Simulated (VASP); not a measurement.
# The band structure of TlBiSe₂, by element

TlBiSe₂ in the trigonal space group R3̄m, a = 4.282 Å and c = 22.755 Å. Computed with LDA in VASP (a plane-wave cutoff of 350 eV and 8 × 8 × 8 k-points). The size of the dots shows how much of each state lies on each element, as shares of the weight projected on atoms.

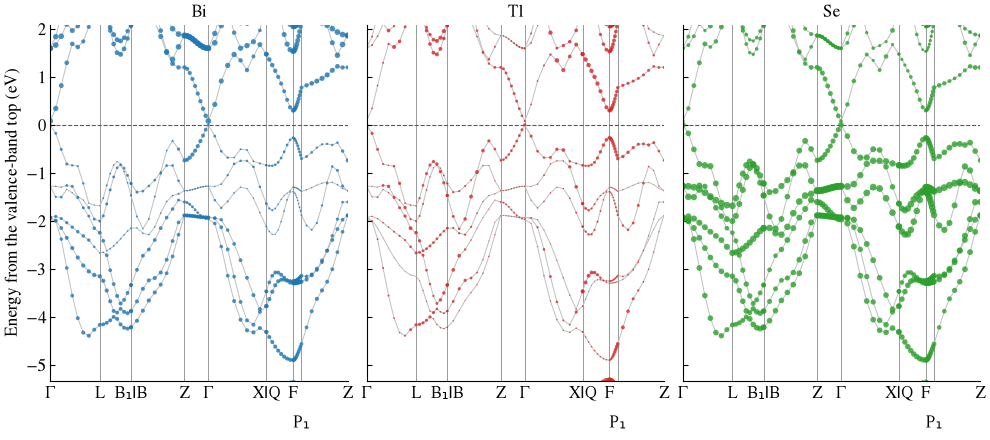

At the valence-band top, at Γ, 65 % of the weight lies on Se, 21 % on Tl and 14 % on Bi. At the conduction-band bottom, at Γ, 65 % of the weight lies on Bi, 27 % on Se and 8 % on Tl. Both band edges lie at Γ on this path. The gap is 0.08 eV and direct on this path, to within 0.01 eV. The run leaves out spin–orbit coupling, which for Bi and Tl splits and shifts bands noticeably.

Run time: 4.7 min on 4 MPI ranks of Intel Xeon Platinum 8488C (Sapphire Rapids), shared host (VASP, SCF and bands, LDA, TlBiSe2, 4 atoms, k-mesh 8×8×8, cutoff 350 eV).
